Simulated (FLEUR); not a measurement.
**Energy of V along an even scaling of the cell**

System: V (1 atom in the cell).
Method: Kohn-Sham DFT of a periodic cell, PBEsol, all-electron, spin-polarised (FLEUR MaX-R8.1 (later development tree)).

The 7 runs differ only in the geometry, by an even scaling of the cell at fixed fractional positions. The structure derives from an entry of the Crystallography Open Database.

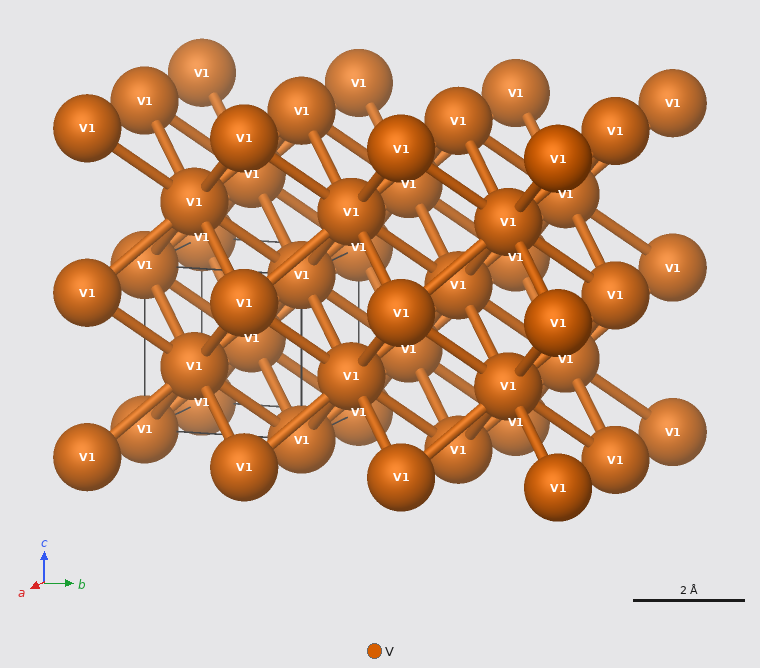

Figure 1. The structure of run 4 (ball-and-stick view of the cell 2 times as large as that of the calculation, set on its symmetry axes, repeated 2 × 3 × 2, seen slightly off an axis; atoms are numbered from 1 in the order of the input). An atom can appear more than once, as a periodic image.

## Input of run 4
```
<?xml version="1.0" encoding="UTF-8" standalone="no"?>
<fleurInput fleurInputVersion="0.39">
   <comment>
      V                                                                                                   
   </comment>
   <calculationSetup>
      <cutoffs Kmax="4.36" Gmax="13.5" GmaxXC="13.5" numbands="0"/>
      <scfLoop itmax="60" minDistance="0.00001" maxIterBroyd="15" imix="Anderson" alpha="0.05" precondParam="0.0" spinf="2.0" sdNocoIR="T"/>
      <coreElectrons ctail="T" frcor="F" kcrel="0" coretail_lmax="0"/>
      <xcFunctional name="PBEs" relativisticCorrections="F"/>
      <magnetism jspins="2"/>
      <soc l_soc="F" theta="0.0" phi="0.0" spav="F"/>
      <expertModes spex="0" secvar="F"/>
      <geometryOptimization l_f="T" forcealpha="1.0" forcemix="BFGS" epsdisp="0.0005" epsforce="0.0002"/>
      <ldaU l_linMix="F" mixParam="0.05" spinf="1.0"/>
   </calculationSetup>
   <cell>
      <bzIntegration valenceElectrons="13.0" mode="hist" fermiSmearingEnergy="0.00183747">
         <kPointListSelection listName="default-1"/>
         <!-- k-points included here -->
         <xi:include xmlns:xi="http://www.w3.org/2001/XInclude" href="kpts.xml"> </xi:include>
      </bzIntegration>
      <!-- symmetry operations included here -->
      <xi:include xmlns:xi="http://www.w3.org/2001/XInclude" href="sym.xml"> </xi:include>
      <bulkLattice scale="1.0">
         <bravaisMatrix>
            <row-1>   -2.8617067567880099     2.8617067567880099     2.8617067567880099</row-1>
            <row-2>    2.8617067567880099    -2.8617067567880099     2.8617067567880099</row-2>
            <row-3>    2.8617067567880099     2.8617067567880099    -2.8617067567880099</row-3>
         </bravaisMatrix>
      </bulkLattice>
   </cell>
   <atomSpecies>
      <species name="Vanadium (2.000" element="V" atomicNumber="23">
         <mtSphere radius="2.25" gridPoints="761" logIncrement="0.016"/>
         <atomicCutoffs lmax="9" lnonsphr="9"/>
         <electronConfig flipSpins="F">
            <coreConfig>(1s1/2) (2s1/2) (2p1/2) (2p3/2)</coreConfig>
            <valenceConfig>(3s1/2) (3p1/2) (3p3/2) (4s1/2) (3d3/2) (3d5/2)</valenceConfig>
            <stateOccupation state="(3d3/2)" spinUp="0.7" spinDown="0.5"/>
            <stateOccupation state="(3d5/2)" spinUp="1.8" spinDown="0.0"/>
         </electronConfig>
         <energyParameters s="4" p="4" d="3" f="4"/>
         <lo type="SCLO" l="0" n="3" eDeriv="0"/>
         <lo type="SCLO" l="1" n="3" eDeriv="0"/>
         <lo type="SCLO" l="1" n="3" eDeriv="1"/>
         <lo type="SCLO" l="2" n="3" eDeriv="2"/>
         <lo type="SCLO" l="3" n="4" eDeriv="2"/>
      </species>
   </atomSpecies>
   <atomGroups>
      <atomGroup species="Vanadium (2.000">
         <relPos label="                   1">.0000000000 .0000000000 .0000000000</relPos>
         <force calculate="T" relaxXYZ="TTT"/>
      </atomGroup>
   </atomGroups>
   <output dos="F" band="F" slice="F">
      <checks vchk="F" cdinf="F"/>
      <bandDOS minEnergy="-.5*Htr" maxEnergy="0.5*Htr" sigma="0.015" storeEVData="T"/>
      <vacuumDOS vacdos="F" integ="F" star="F" nstars="0" locx1="0.0" locy1="0.0" locx2="0.0" locy2="0.0" nstm="0" tworkf="0.0"/>
      <unfoldingBand unfoldBand="F" supercellX="1" supercellY="1" supercellZ="1"/>
      <plotting iplot="0" polar="F">
         <plot TwoD="T" vec1="  1.0  0.0  0.0" vec2="  0.0  1.0  0.0" vec3="  0.0  0.0  1.0" zero="  0.0  0.0  0.0" file="plot"/>
      </plotting>
      <chargeDensitySlicing numkpt="0" minEigenval="0.0" maxEigenval="0.0" nnne="0" pallst="F"/>
      <specialOutput eonly="F"/>
      <moessbauerParams electricFieldGradient="T" isomerShift="T" coreHyperfine="T" valenceHyperfine="T"/>
      <magneticCircularDichroism mcd="F" energyLo="-10.0" energyUp="0.0"/>
   </output>
  <!-- We include the file relax.xml here to enable relaxations (see documentation) -->
  <xi:include xmlns:xi="http://www.w3.org/2001/XInclude" href="relax.xml"> <xi:fallback/> </xi:include>
</fleurInput>
```

Command:
```bash
inpgen -f crystal.txt -profile fastHighL; fleur_MPI
```

Lattice vectors (Å) and fractional positions of run 4:
```
  -1.514350    1.514350    1.514350
   1.514350   -1.514350    1.514350
   1.514350    1.514350   -1.514350
V   0.000000  0.000000  0.000000
```

Run 2 has the same physical settings and fractional positions; its lattice vectors (Å) are:
```
  -1.493883    1.493883    1.493883
   1.493883   -1.493883    1.493883
   1.493883    1.493883   -1.493883
```

## Results, with one run withheld

| run | volume per atom (Å³) | free energy per atom, from the lowest run given (meV) |
| --- | --- | --- |
| 1 | 13.058 | 0.00 |
| 2 | 13.336 | ? |
| 3 | 13.613 | 18.98 |
| 4 | 13.891 | 37.23 |
| 5 | 14.169 | 60.65 |
| 6 | 14.447 | 88.69 |
| 7 | 14.725 | 120.94 |

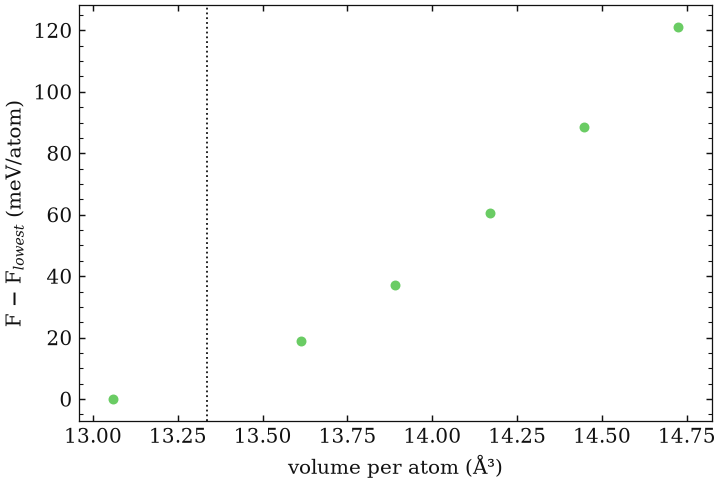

Figure 2. Free energy per atom of the runs given; the dotted line marks run 2.

Fit the runs given and predict run 2.

A cubic polynomial in V^(−2/3) (the Birch–Murnaghan form), fitted to the 6 runs given, misses them by at most 0.01 meV per atom. With x = V^(−2/3) − 0.17243 Å⁻², it reads F = 43.095 − 9740.9 x + 5.4693e+05 x² − 5.4362e+05 x³ (meV per atom). At run 2 it gives 6.39 meV per atom, and the run itself gives 6.33. The fit has no minimum inside this range.

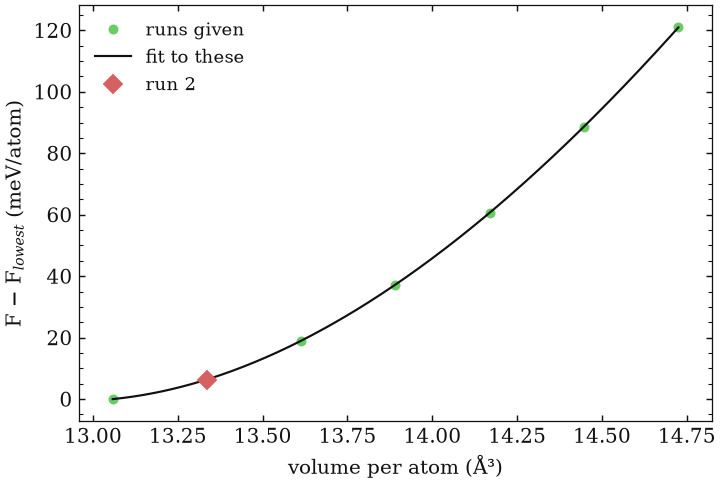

Figure 3. The fit and the withheld run.

## Output (run 2)
```
Welcome to FLEUR        (www.flapw.de)
      MaX-Release 8.1          (www.max-centre.eu)

 ========== k-point set info ==========
 Selected k-point list: default-1
 k-point list type: mesh
 12 x 12 x 12
 Number of k points: 72

 ------------Calculation Setup---------------------------
 Number of MPI-tasks      :            1
 Number of PE/node        :            1
 Number of OMP-threads    :            1
 Most efficient MPI parallelization for:
           1           2           3           4           6           8           9          12          18          24          36          72
 Additional eigenvalue parallelization possible
 Number of basis functions:          175
 Approximate size of matrices (H+S) per k-point:         0.000 GB
 --------------------------------------------------------

 Iteration:     1   Distance:      29.37574581 me/bohr^3

 Iteration:     2   Distance:      28.03923424 me/bohr^3

 Iteration:     3   Distance:      13.38377796 me/bohr^3

 Iteration:     4   Distance:       4.18223745 me/bohr^3

 Iteration:     5   Distance:       2.71125207 me/bohr^3

 Iteration:     6   Distance:       4.27614056 me/bohr^3

 Iteration:     7   Distance:       1.99221827 me/bohr^3

 Iteration:     8   Distance:       2.49508727 me/bohr^3

 Iteration:     9   Distance:       1.33297137 me/bohr^3

 Iteration:    10   Distance:       1.32760349 me/bohr^3

 Iteration:    11   Distance:       0.18576066 me/bohr^3

 Iteration:    12   Distance:       0.12452891 me/bohr^3

 Iteration:    13   Distance:       0.18629547 me/bohr^3

 Iteration:    14   Distance:       0.05641392 me/bohr^3

 Iteration:    15   Distance:       0.06804569 me/bohr^3

 Iteration:    16   Distance:       0.06752250 me/bohr^3

 Iteration:    17   Distance:       0.06172415 me/bohr^3

 Iteration:    18   Distance:       0.04712617 me/bohr^3

 Iteration:    19   Distance:       0.02178531 me/bohr^3

 Iteration:    20   Distance:       0.02150798 me/bohr^3

 Iteration:    21   Distance:       0.00802800 me/bohr^3

 Iteration:    22   Distance:       0.00521254 me/bohr^3

 Iteration:    23   Distance:       0.00170308 me/bohr^3

 Iteration:    24   Distance:       0.00147383 me/bohr^3

 Iteration:    25   Distance:       0.00021182 me/bohr^3

 Iteration:    26   Distance:       0.00024919 me/bohr^3

 Iteration:    27   Distance:       0.00001913 me/bohr^3

 Iteration:    28   Distance:       0.00000701 me/bohr^3

 ********************************************************************
 Run finished successfully
 Stop message:
   all done
 ********************************************************************
```

Wall time of the runs: PBEsol equation of state (6 runs), 33 to 45 s each; PBEsol single point, 86 s. They ran on one thread of Arm Neoverse V2. Each time covers all that its run computed. The hosts were shared, so the times are rough.
